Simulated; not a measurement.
# How many bands does the GW gap of In2Se3 (layers cut from the bulk crystal) need?

How do accuracy and time trade against each other in G0W0 on In2Se3 (layers cut from the bulk crystal)?

Calculated with an electronic-structure code; G0W0 on PBE, plane waves, PAW.

## (1) The starting structure

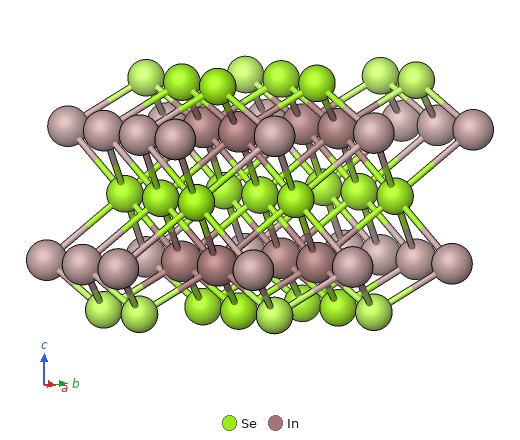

The starting structure, seen from the side, with the c axis up (selenium green, indium brown). 2×2×1 cells are drawn. Some periodic images of atoms are drawn too.

The cell holds 5 atoms: 3 Se and 2 In. Cell: a = 3.964 Å, b = 3.965 Å, c = 36.100 Å, α = 90.0°, β = 90.0°, γ = 120.0°. It derives from In2Se3. Vacuum lies along c.

The structure was relaxed with PBE-D3(BJ). The runs that relaxed it are not among those shown. The default PAW set here is soft_2. Its files were made with PBE. The Coulomb interaction is cut off across the vacuum.

## (2) 131 empty bands, screening to 24 eV

G0W0 replaces the xc potential by the self-energy, built once from these orbitals. Only a window of levels is corrected, while the sums run over the empty bands that the input names.

File input.yaml:

```yaml
crystal:
  lattice:
    - [3.964323945, 0.0008273117, 0.0]
    - [-1.9830464137, 3.4329536581, 0.0]
    - [0.0, 0.0, 36.1]
  atoms:
    - { symbol: Se, position: [0.3359206535, 0.6692659313, 0.4108861016] }
    - { symbol: In, position: [0.669242487, 0.335924984, 0.4484169093] }
    - { symbol: Se, position: [0.002670878, 0.002662688, 0.5] }
    - { symbol: In, position: [0.336099269, 0.669400392, 0.5515830907] }
    - { symbol: Se, position: [0.6694211025, 0.3360594447, 0.5891138984] }
  periodic: [true, true, false]
kpoints:
  mp_grid: { grid: [6, 6, 1] }
hamiltonian:
  xc: pbe
scf:
  occupations: { method: fixed }
gw:
  n_empty_bands: 131
  ecut_chi: 24.0
  qp_bands: [v2, c2]
  qp_kpoints: band_edges
  screening: { model: contour_deformation }
```

Command:

```bash
$ dft run input.yaml --threads 3 --pin off --max-ram 92160MiB --backend cuda --events-out ev --progress --plain --runs-dir out --devices 1 --max-vram 13GiB  # rebuilt from the run's record
```

Numbers of over 12 decimals in the logs are rounded to 6 here.

The program printed:

```text
GPUs: using 1 of 1 available (devices: 1).
Engine: dft, x86_64-unknown-linux-gnu
Pseudopotentials: kind: paw
Pseudopotential: Se, paw, valence charge 16, recommended cutoff 420 eV (normal), Se.paw
Pseudopotential: In, paw, valence charge 13, recommended cutoff 420 eV (normal), In.paw
Functional definition: PBE
  parameter kappa = 0.804
  parameter beta = 0.066725
  exchange = pbe_x(kappa = kappa, mu = beta*pi^2/3)
  correlation = pbe_c(beta = beta)
device memory: the entry about to start is reckoned to put 4.6 GiB on a device that reports 42.0 GiB free (of which the cap on the GPU budget leaves the run 13.0 GiB)
GPU FFT provider: cuFFT
GPU libraries: cuBLAS 13.8.2, cuFFT 12.4.0, cuSOLVER 12.3.4
Crystal: 5 atoms, lattice volume = 491.356 Å³
Basis set: ecut = 420 eV, 9721 PW (Γ)
Bands: 45, of which v1, the nominal top of the filled ones, is band 37 counted from 1 (36 counted from 0)
Symmetry: 2 space group operations
Space group: P-1 (ITA 2), of the structure as read, at distance tolerance 7.9e-5 Å
k-points: 20 of 36
Non-local potential: Se, projectors of the file, l = 0: 2, l = 1: 2, l = 2: 3, l = 3: 1
Non-local potential: In, projectors of the file, l = 0: 2, l = 1: 2, l = 2: 2, l = 3: 2
PAW form: soft (Blöchl's): semilocal exchange-correlation on the pseudo side does not see the compensation charge
PAW one-centre angular grid: Se, 590 points (default); XC on 64 Gauss nodes
PAW one-centre angular grid: In, 590 points (default); XC on 64 Gauss nodes
Initial density: superposition of atomic densities (neutral atoms: chi_scale 0, normalization atom), corrected by the library's trained network
Initial wavefunctions: pseudopotential atomic-orbital guess
GPU buffer pool allocated for 177147 grid points (all kernels)
GPU transforms: local potential and band sums: pruned to the plane-wave sphere, on 27×27×243
Functional: x = pbe(κ = 0.804, μ = 0.219515), c = pbe(β = 0.066725)
SCF iter   1: F=—  HF=-27605.298367 eV  |F-HF|=—  |Δ(HF+E_count)|=         —  Δρ=6.55e-4  dr2=2.80e-3  ethr=1.77e-3  ⟨swp⟩=6.8  Hψ=3411  notcnv=0  defer=120
preconditioner: auto → Resta (q_TF=auto, 1.990 Å⁻¹)  ε∞=1.6  [insulator: Δε(μ)=0.466 eV  Ē_g=13.959 eV  n_scr=76 (ndim 8)  ℏωp=11.1 eV  f_vac=0.727  ε∞_Penn≈1.6  vacuum switching on, ρ_ref=1.4e-2 e/Å³]
SCF iter   2: F=—  HF=-27605.296428 eV  |F-HF|=—  |Δ(HF+E_count)|=   1.94e-3  Δρ=3.25e-4  dr2=4.81e-4  ethr=3.78e-6  ⟨swp⟩=4.5  Hψ=2503  notcnv=0  defer=120
SCF iter   3: F=—  HF=-27605.296851 eV  |F-HF|=—  |Δ(HF+E_count)|=   4.23e-4  Δρ=9.66e-5  dr2=1.92e-4  ethr=6.50e-7  ⟨swp⟩=3.4  Hψ=1759  notcnv=0  defer=120
SCF iter   4: F=—  HF=-27605.296861 eV  |F-HF|=—  |Δ(HF+E_count)|=   1.05e-5  Δρ=6.03e-5  dr2=6.55e-5  ethr=2.59e-7  ⟨swp⟩=3.1  Hψ=1408  notcnv=0  defer=120
SCF iter   5: F=—  HF=-27605.296864 eV  |F-HF|=—  |Δ(HF+E_count)|=   2.62e-6  Δρ=2.17e-5  dr2=1.99e-6  ethr=8.85e-8  ⟨swp⟩=2.5  Hψ=1195  notcnv=0  defer=120
SCF iter   6: F=—  HF=-27605.296868 eV  |F-HF|=—  |Δ(HF+E_count)|=   4.05e-6  Δρ=7.59e-6  dr2=3.24e-7  ethr=2.69e-9  ⟨swp⟩=3.2  Hψ=1674  notcnv=0  defer=120
SCF iter   7: F=-27605.296868 eV  HF=-27605.296868 eV  |F-HF|=7.52e-9  |Δ(HF+E_count)|=   3.95e-7  Δρ=1.75e-6  dr2=2.75e-8  ethr=1.35e-10  ⟨swp⟩=22.0  Hψ=5793  notcnv=0
SCF 1 converged in 7 iterations: F = -27605.296868 eV  dr2 = 2.75e-8
  greatest PAW one-centre occupation: 1.000 electrons in one spin orbital (limit 2), on the Se atom at site 4 (counted from 0), in its partial waves of l = 2
device memory: the entry about to start is reckoned to put 5.5 GiB (of the 5.7 GiB reckoned in all, the device holds 0.2 GiB already) on a device that reports 41.4 GiB free (of which the cap on the GPU budget leaves the run 12.8 GiB)
NSCF: frozen V_eff on 20 k-points
the band table was solved once the SCF had ended and its energy, with any forces and stress, was formed, with the checks that follow a solve (4658 applications of the Hamiltonian). They found nothing against the state; the energy, forces and stress were not computed again (output.eigenvalues in the input reference)
device memory: the entry about to start is reckoned to put 4.9 GiB on a device that reports 41.5 GiB free (of which the cap on the GPU budget leaves the run 13.0 GiB)
NSCF: frozen V_eff on 20 k-points
G₀W₀ screening: q 1/20
[... further progress lines ...]
device memory: the entry about to start is reckoned to put 1.4 GiB on a device that reports 42.0 GiB free (of which the cap on the GPU budget leaves the run 13.0 GiB)
NSCF: frozen V_eff on 1 k-points
SCF converged after 7 iterations
Free energy (F): -27605.296868 eV
Harris-Foulkes:  -27605.296868 eV  (|F-HF|=7.52e-9)
Internal energy: -27605.296868 eV  (E = F + TS)
E sigma→0 (E₀):  -27605.296868 eV
Fermi energy:    -6.157010 eV
--- Per-component energies (eV) ---
  E_band       = -2237.988381
  E_kinetic    = 842.083505
  E_local      = -236209.817695  (includes V_loc(G=0)·N_el)
  E_nonlocal   = -1050.808793
  E_hartree    = 117313.708403
  E_xc         = -741.772893
  E_vxc        = -491.448267  (∫ρ·V_xc dr)
  E_paw        = -14047.453119  (= ΣΔE_a)
  E_vpaw       = 44.614184  (= ΣTr[D̂ρ^β])
  E_aug_tail   = -0.001743  (compensation charges beyond the density's cutoff)
  E_ewald      = 106288.765468
  E_smearing   = -0.000000  (= −TS)
[...]
`?` marks the rows in doubt; gw_qp.tsv's column doubts and the gw_qp event give each row's grounds
    ik  band        ε_KS         Σx   Σc(E_QP)       V_xc       Z   E_QP_lin       E_QP  E_QP is
     0    36     -6.1994   -18.0154     2.2624   -15.7962  0.6957    -6.1564    -6.1561  root
     0    37     -6.1989   -18.0155     2.2622   -15.7966  0.6957    -6.1558    -6.1555  root
     0    38     -4.6428   -11.0108    -2.0211   -14.0186  0.7230    -3.8673    -3.6561  root ?
     0    39     -3.3209   -10.0310    -2.9111   -14.0670  0.7264    -2.3429    -2.1959  root ?
     1    36     -6.5838   -17.5769     2.3976   -15.1922  0.6843    -6.5709    -6.5709  root
     1    37     -6.1570   -17.8258     2.2309   -15.6606  0.6980    -6.0917    -6.0913  root
     1    38     -3.6658   -11.4003    -2.4861   -15.0002  0.7103    -2.7105    -2.5520  root ?
     1    39     -3.3724   -10.3145    -2.8526   -14.2886  0.7123    -2.4082    -2.2509  root ?
     2    36     -6.5181   -17.2113     2.4239   -14.7591  0.6839    -6.5465    -6.5465  root
     2    37     -6.2919   -17.7604     2.2602   -15.5410  0.6959    -6.2513    -6.2510  root
     2    38     -5.0493   -10.2240    -2.1694   -13.3838  0.7209    -4.2675    -4.0588  root ?
     2    39     -3.1065   -10.3901    -3.0461   -14.6069  0.7054    -2.0814    -1.9358  root ?
     3    36     -6.4664   -17.3698     2.4095   -14.9346  0.6846    -6.4921    -6.4920  root
     3    37     -6.3776   -17.7533     2.2809   -15.4985  0.6940    -6.3516    -6.3515  root
     3    38     -5.6889   -10.5577    -2.0441   -13.2554  0.7194    -4.9872    -5.0353  root ?
     3    39     -3.3601    -9.7523    -3.0231   -13.8885  0.7088    -2.4031    -2.2470  root ?
     4    36     -6.5842   -17.5768     2.3976   -15.1920  0.6843    -6.5713    -6.5713  root
     4    37     -6.1573   -17.8254     2.2311   -15.6600  0.6980    -6.0920    -6.0916  root
     4    38     -3.6651   -11.4004    -2.4865   -15.0006  0.7103    -2.7097    -2.5513  root ?
     4    39     -3.3731   -10.3146    -2.8524   -14.2886  0.7123    -2.4088    -2.2516  root ?
     5    36     -6.9018   -17.0643     2.4492   -14.5754  0.6780    -6.9413    -6.9415  root
     5    37     -6.3473   -17.3410     2.3540   -14.9974  0.6903    -6.3368    -6.3368  root
     5    38     -3.7912   -11.2014    -2.5161   -14.8259  0.7073    -2.8470    -2.6828  root ?
     5    39     -3.2132   -11.0020    -2.9044   -15.0842  0.7032    -2.1750    -2.0355  root ?
     6    36     -7.0577   -16.7594     2.4727   -14.2400  0.6800    -7.1044    -7.1043  root
     6    37     -6.4504   -17.4668     2.3653   -15.0942  0.6882    -6.4576    -6.4576  root
     6    38     -4.5935   -11.0381    -2.1242   -14.1946  0.7146    -3.7504    -3.5612  root ?
     6    39     -3.1855   -10.6503    -2.9503   -14.7532  0.7028    -2.1722    -2.0329  root ?
     7    36     -7.0575   -16.7593     2.4727   -14.2400  0.6800    -7.1043    -7.1041  root
     7    37     -6.4505   -17.4667     2.3654   -15.0941  0.6882    -6.4577    -6.4577  root
     7    38     -4.5934   -11.0375    -2.1244   -14.1943  0.7146    -3.7502    -3.5610  root ?
     7    39     -3.1855   -10.6508    -2.9502   -14.7537  0.7028    -2.1721    -2.0329  root ?
     8    36     -6.9017   -17.0641     2.4492   -14.5752  0.6780    -6.9413    -6.9414  root
     8    37     -6.3473   -17.3409     2.3540   -14.9973  0.6903    -6.3369    -6.3368  root
     8    38     -3.7905   -11.2010    -2.5165   -14.8259  0.7073    -2.8463    -2.6820  root ?
     8    39     -3.2137   -11.0024    -2.9042   -15.0843  0.7032    -2.1754    -2.0359  root ?
     9    36     -6.5839   -17.5769     2.3976   -15.1922  0.6843    -6.5710    -6.5710  root
     9    37     -6.1571   -17.8257     2.2310   -15.6604  0.6980    -6.0918    -6.0914  root
     9    38     -3.6656   -11.4004    -2.4862   -15.0003  0.7103    -2.7102    -2.5518  root ?
     9    39     -3.3726   -10.3145    -2.8526   -14.2886  0.7123    -2.4084    -2.2511  root ?
    10    36     -6.5179   -17.2114     2.4237   -14.7594  0.6839    -6.5463    -6.5462  root
    10    37     -6.2922   -17.7601     2.2604   -15.5404  0.6959    -6.2517    -6.2514  root
    10    38     -5.0495   -10.2238    -2.1693   -13.3836  0.7209    -4.2677    -4.0591  root ?
    10    39     -3.1066   -10.3902    -3.0460   -14.6069  0.7054    -2.0815    -1.9360  root ?
    11    36     -7.0575   -16.7592     2.4727   -14.2399  0.6800    -7.1043    -7.1041  root
    11    37     -6.4502   -17.4671     2.3652   -15.0946  0.6882    -6.4574    -6.4574  root
    11    38     -4.5942   -11.0378    -2.1239   -14.1940  0.7146    -3.7511    -3.5619  root ?
    11    39     -3.1854   -10.6503    -2.9503   -14.7533  0.7028    -2.1719    -2.0328  root ?
[...]
16    36     -6.4661   -17.3702     2.4093   -14.9352  0.6846    -6.4918    -6.4917  root
    16    37     -6.3780   -17.7530     2.2811   -15.4980  0.6940    -6.3520    -6.3519  root
    16    38     -5.6894   -10.5577    -2.0438   -13.2551  0.7194    -4.9877    -5.0358  root ?
    16    39     -3.3604    -9.7520    -3.0231   -13.8881  0.7088    -2.4035    -2.2474  root ?
    17    36     -7.0576   -16.7592     2.4727   -14.2399  0.6800    -7.1044    -7.1042  root
    17    37     -6.4502   -17.4671     2.3652   -15.0947  0.6882    -6.4574    -6.4574  root
    17    38     -4.5943   -11.0380    -2.1238   -14.1941  0.7146    -3.7512    -3.5620  root ?
    17    39     -3.1854   -10.6501    -2.9504   -14.7530  0.7028    -2.1720    -2.0328  root ?
    18    36     -7.0577   -16.7593     2.4727   -14.2400  0.6800    -7.1045    -7.1043  root
    18    37     -6.4503   -17.4669     2.3653   -15.0944  0.6882    -6.4575    -6.4575  root
    18    38     -4.5938   -11.0382    -2.1240   -14.1945  0.7146    -3.7506    -3.5614  root ?
    18    39     -3.1855   -10.6500    -2.9503   -14.7530  0.7028    -2.1721    -2.0329  root ?
    19    36     -6.4663   -17.3699     2.4094   -14.9348  0.6846    -6.4920    -6.4919  root
    19    37     -6.3777   -17.7532     2.2809   -15.4983  0.6940    -6.3517    -6.3516  root
    19    38     -5.6890   -10.5577    -2.0440   -13.2553  0.7194    -4.9873    -5.0354  root ?
    19    39     -3.3601    -9.7522    -3.0231   -13.8884  0.7088    -2.4032    -2.2471  root ?
```

Run time: 42 s. Hardware: 1 × NVIDIA H100 80GB HBM3 (shared by 6 runs) with 3 threads of AMD EPYC 7R13 (Zen 3), shared host; peak memory 1.8 GiB; 62 s of CPU time.

Numbers from this step:

```
bands summed                                 : 168
plane waves in the screening matrix          : 143
q-points in the mesh                         : 36
G0W0 gap on the mesh                         : 1.055 eV
k of the valence top                         : 0, 0.1667, 0
k of the conduction bottom                   : -0.5, 0, 0
starting gap on the mesh                     : 0.4676 eV
Z at the valence top                         : 0.6980
Z at the conduction bottom                   : 0.7194
least direct G0W0 gap on the computed points : 1.316 eV
```

The gap on the mesh goes from 0.47 eV to 1.06 eV, a correction of +0.59 eV. The program marks an edge row as in doubt. Between the two edge states, bare exchange in place of the xc potential would open the gap by 4.86 eV, and correlation takes back 4.27 eV.

## (3) 371 empty bands, screening to 48 eV

Bands and screening cutoff are moved together, since each hides the error of the other.

Edit input.yaml of step 2 so:

```diff
@@ -19,4 +19,4 @@
 gw:
-  n_empty_bands: 131
-  ecut_chi: 24.0
+  n_empty_bands: 371
+  ecut_chi: 48.0
   qp_bands: [v2, c2]
```

The program printed:

```text
GPUs: using 1 of 1 available (devices: 1).
[...]
GPU FFT provider: cuFFT
GPU libraries: cuBLAS 13.8.2, cuFFT 12.4.0, cuSOLVER 12.3.4
Crystal: 5 atoms, lattice volume = 491.356 Å³
Basis set: ecut = 420 eV, 9721 PW (Γ)
Bands: 45, of which v1, the nominal top of the filled ones, is band 37 counted from 1 (36 counted from 0)
Symmetry: 2 space group operations
[...]
k-points: 20 of 36
[...]
GPU buffer pool allocated for 177147 grid points (all kernels)
[...]
SCF iter   1: F=—  HF=-27605.298367 eV  |F-HF|=—  |Δ(HF+E_count)|=         —  Δρ=6.55e-4  dr2=2.80e-3  ethr=1.77e-3  ⟨swp⟩=6.8  Hψ=3411  notcnv=0  defer=120
[...]
SCF iter   7: F=-27605.296868 eV  HF=-27605.296868 eV  |F-HF|=7.52e-9  |Δ(HF+E_count)|=   3.95e-7  Δρ=1.75e-6  dr2=2.75e-8  ethr=1.35e-10  ⟨swp⟩=22.0  Hψ=5793  notcnv=0
SCF 1 converged in 7 iterations: F = -27605.296868 eV  dr2 = 2.75e-8
[...]
NSCF: frozen V_eff on 20 k-points
[...]
G₀W₀ screening: q 1/20
[... further progress lines ...]
[...]
SCF converged after 7 iterations
Free energy (F): -27605.296868 eV
[...]
Internal energy: -27605.296868 eV  (E = F + TS)
E sigma→0 (E₀):  -27605.296868 eV
Fermi energy:    -6.157010 eV
[...]
--- Band table (eV; the first three rows and the last of 20) ---
  k-point 0: bands = [... 33 lower, -6.2915, -6.2911, -6.1994, -6.1989, -4.6428, -3.3209, -2.8535, -0.9567 (-0.9567°), ... 4 higher]
[...]
1    37     -6.1570   -17.8258     1.9750   -15.6606  0.6910    -6.3512    -6.3472  root
     1    38     -3.6658   -11.4003    -3.0587   -15.0002  0.7042    -3.0698    -3.1246  root ?
     1    39     -3.3724   -10.3145    -3.4375   -14.2886  0.7071    -2.7786    -2.8358  root ?
     2    36     -6.5181   -17.2113     2.2003   -14.7591  0.6769    -6.7786    -6.7701  root
     2    37     -6.2919   -17.7604     2.0138   -15.5410  0.6892    -6.5022    -6.4975  root
     2    38     -5.0493   -10.2240    -2.7531   -13.3838  0.7163    -4.6149    -4.6425  root
     2    39     -3.1065   -10.3901    -3.3130   -14.6069  0.7005    -2.4619    -2.2027  root ?
[...]
3    39     -3.3601    -9.7523    -3.5998   -13.8885  0.7043    -2.7663    -2.8237  root ?
[...]
4    38     -3.6651   -11.4004    -3.0589   -15.0006  0.7042    -3.0689    -3.1238  root ?
     4    39     -3.3731   -10.3146    -3.4372   -14.2886  0.7071    -2.7793    -2.8364  root ?
[...]
5    39     -3.2132   -11.0020    -3.1756   -15.0842  0.6988    -2.5629    -2.3066  root ?
[...]
16    39     -3.3604    -9.7520    -3.5997   -13.8881  0.7043    -2.7667    -2.8240  root ?
[...]
17    39     -3.1854   -10.6501    -3.5416   -14.7530  0.6982    -2.5566    -2.6240  root ?
[...]
18    38     -4.5938   -11.0382    -2.7098   -14.1945  0.7093    -4.1050    -4.1473  root
    18    39     -3.1855   -10.6500    -3.5415   -14.7530  0.6982    -2.5567    -2.6241  root ?
    19    36     -6.4663   -17.3699     2.1863   -14.9348  0.6773    -6.7232    -6.7151  root
    19    37     -6.3777   -17.7532     2.0405   -15.4983  0.6872    -6.5976    -6.5921  root
    19    38     -5.6890   -10.5577    -2.3442   -13.2553  0.7141    -5.3166    -5.3355  root
    19    39     -3.3601    -9.7522    -3.5998   -13.8884  0.7043    -2.7664    -2.8238  root ?
```

Run time: 2 min. Hardware: 1 × NVIDIA H100 80GB HBM3 (shared by 6 runs) with 3 threads; peak memory 3 GiB.

Numbers from this step:

| Property | Result |
| --- | --- |
| bands summed | 408 |
| plane waves in the screening matrix | 365 |
| q-points in the mesh | 36 |
| G0W0 gap on the mesh | 1.011 eV |
| k of the valence top | 0, 0.1667, 0 |
| k of the conduction bottom | -0.5, 0, 0 |
| starting gap on the mesh | 0.4676 eV |
| Z at the valence top | 0.6910 |
| Z at the conduction bottom | 0.7141 |
| least direct G0W0 gap on the computed points | 1.256 eV |

Against the run with 6×6×1 mesh, 131 empty bands, screening to 24 eV, the gap moves by −0.04 eV.

(Continued in part 2 of 2.)

[Paths, hosts, dates, memory and timing lines, banners, echoed tables and standing remarks are left out of the program output.]

[Logs are printed without paths, hosts, clocks, repeated set-up lines and the standing remarks that a program may print on its own settings, such as how far it seeks lower states.]

[Runs of the session that timed out or met a known fault of the program may be left out.]

[Cells called generated may have been cut or substituted from an entry of the Crystallography Open Database or the Materials Project.]

[Hosts, paths, dates, database ids (printed as entryN), source tags and the programs' standing remarks are cut or masked in the printed files.]
